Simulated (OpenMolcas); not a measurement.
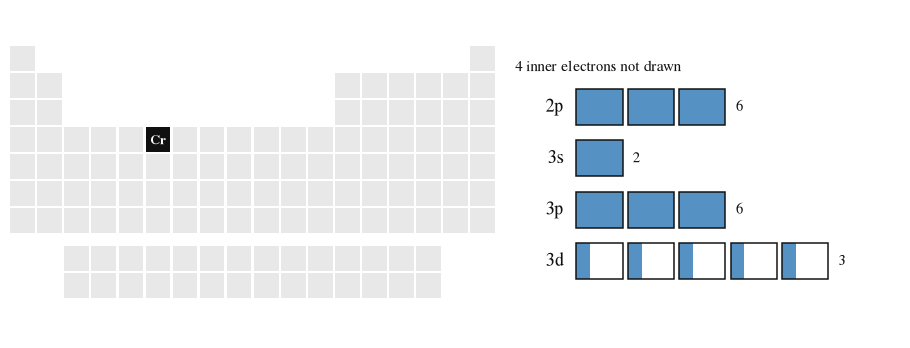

**Figure 1.** Left, the place of chromium in the periodic table; right, the outer shells of the leading configuration of the lowest level: a box for each of the 2l + 1 orbitals, shaded by the share of the shell that is filled, with the electron count at the right.

# Multiconfigurational calculation for Cr³⁺ (part 1 of 2)

Cr³⁺, among 2 point charges of −3 e at 2.21 Å, linear (D∞h), whose field is part of the energies. Computed at this level: state-averaged CASSCF, active space 3 electrons in the shell 3d, basis ANO-RCC-VDZP, DKH2 scalar Hamiltonian, spin-orbit coupling by RASSI with atomic mean-field integrals (OpenMolcas).

**Output (extracts)**
```
--- SEWARD ---
Basis set label: CR.ANO-RCC...5S4P2D1F.

      Electronic valence basis set:
      ------------------
      Associated Effective Charge  24.000000 au
      Associated Actual Charge     24.000000 au
      Nuclear Model: Point charge

      Shell  nPrim  nBasis  Cartesian Spherical Contaminant
         s      21       5        X
         p      15       4        X
         d      10       2                 X
         f       6       1                 X
                  Relativistic Douglas-Kroll-Hess integrals:
                    - DKH order of Hamiltonian: 2
                    - DKH order of Properties : 0
                  Atomic mean-field integrals
--- RASSCF ---
Wave function specifications:
      -----------------------------

      Number of closed shell electrons          18
      Number of electrons in active shells       3
      Max number of holes in RAS1 space          0
      Max nr of electrons in RAS3 space          0
      Number of inactive orbitals                9
      Number of active orbitals                  5
      Number of secondary orbitals              20
      Spin quantum number                      1.5
      State symmetry                             1
Orbital specifications:
      -----------------------

      Symmetry species                           1   2
                                                ag  au
      Frozen orbitals                            0   0
      Inactive orbitals                          3   6
      Active orbitals                            5   0
      RAS1 orbitals                              0   0
      RAS2 orbitals                              5   0
      RAS3 orbitals                              0   0
      Secondary orbitals                         7  13
      Deleted orbitals                           0   0
      Number of basis functions                 15  19
      Number of CSFs                            10
      Number of root(s) required                10
      Iter CI   SX   CI       RASSCF       Energy    max ROT     max BLB   max BLB  Level Ln srch  Step   QN
          iter iter root      energy       change     param      element    value   shift minimum  type update
 Nr of preliminary CI iterations:   1
      Total energies have been shifted. Add                -1000.00 au
        1   1    8    0   -51.79498085    0.00E+00  -2.41E-01*   6  12 2 -4.20E-01*  0.01   0.00    SX    NO
        2   1    7    0   -52.03123906   -2.36E-01*  7.04E-02    5  11 2  2.25E-01*  0.28   0.00    SX    NO
        3   1    7    0   -52.05394625   -2.27E-02*  3.21E-02    6  12 2 -6.29E-02*  0.14   0.00    SX    NO
        4   1    7    0   -52.05684979   -2.90E-03*  2.29E-02    5  11 2  3.32E-02*  0.20   0.00    SX    NO
        5   1    7    0   -52.05755809   -7.08E-04*  7.47E-03    6  12 2 -1.50E-02*  0.17   0.68    QN   YES
        6   1    5    0   -52.05775852   -2.00E-04*  2.19E-04    6  12 2 -3.83E-04*  0.18   1.02    QN   YES
        7   1    5    0   -52.05775862   -9.78E-08* -4.56E-05    6  10 1 -3.45E-05   0.18   1.02    QN   YES
        8   1    4    0   -52.05775862   -2.63E-09   1.14E-05    5  11 2  7.23E-06   0.18   1.00    QN   YES
      Convergence after  8 iterations
        9   1    4    0   -52.05775862   -7.03E-11   1.14E-05    6  12 2 -5.89E-07   0.18   1.00    QN   YES
      Natural orbitals and occupation numbers for root  1
      sym 1:   0.881842   0.881842   1.000000   0.118158   0.118158
      Natural orbitals and occupation numbers for root  2
      sym 1:   1.000000   0.118158   0.118158   0.881842   0.881842
      Natural orbitals and occupation numbers for root  3
      sym 1:   0.954872   0.045128   1.000000   0.045128   0.954872
::    RASSCF root number  1 Total energy:  -1052.10300573
::    RASSCF root number  2 Total energy:  -1052.10300573
::    RASSCF root number  3 Total energy:  -1052.10139436
::    RASSCF root number  4 Total energy:  -1052.08335220
::    RASSCF root number  5 Total energy:  -1052.08335220
::    RASSCF root number  6 Total energy:  -1052.06477155
::    RASSCF root number  7 Total energy:  -1052.06477155
::    RASSCF root number  8 Total energy:  -1052.01185095
::    RASSCF root number  9 Total energy:  -1052.01185095
::    RASSCF root number 10 Total energy:  -1051.95023096
--- RASSCF ---
Wave function specifications:
      -----------------------------

      Number of closed shell electrons          18
      Number of electrons in active shells       3
      Max number of holes in RAS1 space          0
      Max nr of electrons in RAS3 space          0
      Number of inactive orbitals                9
      Number of active orbitals                  5
      Number of secondary orbitals              20
      Spin quantum number                      0.5
      State symmetry                             1
Orbital specifications:
      -----------------------

      Symmetry species                           1   2
                                                ag  au
      Frozen orbitals                            0   0
      Inactive orbitals                          3   6
      Active orbitals                            5   0
      RAS1 orbitals                              0   0
      RAS2 orbitals                              5   0
      RAS3 orbitals                              0   0
      Secondary orbitals                         7  13
      Deleted orbitals                           0   0
      Number of basis functions                 15  19
      Number of CSFs                            40
      Number of root(s) required                40
      Iter CI   SX   CI       RASSCF       Energy    max ROT     max BLB   max BLB  Level Ln srch  Step   QN
          iter iter root      energy       change     param      element    value   shift minimum  type update
 Nr of preliminary CI iterations:   1
      Total energies have been shifted. Add                -1000.00 au
        1   1    6    0   -51.94308996    0.00E+00   1.74E-02    5  12 1 -1.38E-02*  0.16   0.00    SX    NO
        2   1    7    0   -51.94412233   -1.03E-03*  4.54E-03    6  12 2 -1.66E-02*  0.14   0.00    SX    NO
        3   1    6    0   -51.94424581   -1.23E-04*  3.25E-03    4  11 2  5.53E-03*  0.15   0.00    SX    NO
        4   1    6    0   -51.94427341   -2.76E-05*  1.39E-03    6  12 2 -3.34E-03*  0.14   0.00    SX    NO
        5   1    6    0   -51.94428023   -6.81E-06*  5.08E-04    4  11 2  1.59E-03*  0.15   0.66    QN   YES
        6   1    4    0   -51.94428259   -2.36E-06*  1.27E-05    6   9 2  1.08E-05   0.15   1.00    QN   YES
        7   1    4    0   -51.94428259   -4.86E-10   3.08E-06    6  12 2 -3.85E-06   0.15   1.25    QN   YES
      Convergence after  7 iterations
        8   1    4    0   -51.94428259   -2.80E-11   3.08E-06    6  12 2 -1.22E-07   0.15   1.25    QN   YES
      Natural orbitals and occupation numbers for root  1
      sym 1:   1.000000   0.000000   1.000000   0.500000   0.500000
      Natural orbitals and occupation numbers for root  2
      sym 1:   1.000000  -0.000000   1.000000   0.500000   0.500000
      Natural orbitals and occupation numbers for root  3
      sym 1:   0.921340   0.157319   0.921340   0.157319   0.842681
::    RASSCF root number  1 Total energy:  -1052.02431469
::    RASSCF root number  2 Total energy:  -1052.02431469
::    RASSCF root number  3 Total energy:  -1052.02271293
::    RASSCF root number  4 Total energy:  -1052.02271293
::    RASSCF root number  5 Total energy:  -1052.02080495
::    RASSCF root number  6 Total energy:  -1052.02080495
::    RASSCF root number  7 Total energy:  -1052.01743714
::    RASSCF root number  8 Total energy:  -1052.01743714
::    RASSCF root number  9 Total energy:  -1052.01192726
::    RASSCF root number 10 Total energy:  -1052.01192726
::    RASSCF root number 11 Total energy:  -1052.00394294
::    RASSCF root number 12 Total energy:  -1052.00079613
::    RASSCF root number 13 Total energy:  -1052.00079613
::    RASSCF root number 14 Total energy:  -1051.99538705
::    RASSCF root number 15 Total energy:  -1051.98624325
::    RASSCF root number 16 Total energy:  -1051.98624325
::    RASSCF root number 17 Total energy:  -1051.97842856
::    RASSCF root number 18 Total energy:  -1051.97633511
::    RASSCF root number 19 Total energy:  -1051.97633511
::    RASSCF root number 20 Total energy:  -1051.96602748
::    RASSCF root number 21 Total energy:  -1051.96602748
::    RASSCF root number 22 Total energy:  -1051.96082677
::    RASSCF root number 23 Total energy:  -1051.95788005
::    RASSCF root number 24 Total energy:  -1051.95788005
::    RASSCF root number 25 Total energy:  -1051.95025618
::    RASSCF root number 26 Total energy:  -1051.95025618
::    RASSCF root number 27 Total energy:  -1051.94891730
::    RASSCF root number 28 Total energy:  -1051.94891730
::    RASSCF root number 29 Total energy:  -1051.90560411
::    RASSCF root number 30 Total energy:  -1051.90560411
```

(Continued in part 2.) Outcome of the run: converged.

Timing: the OpenMolcas run behind this needed 10 s (wall time) on one thread of Arm Neoverse V1. Launch command: `OMP_NUM_THREADS=1 MOLCAS_MEM=1689 MOLCAS_PROJECT=a pymolcas a.inp > a.log`. The host was shared with other jobs.
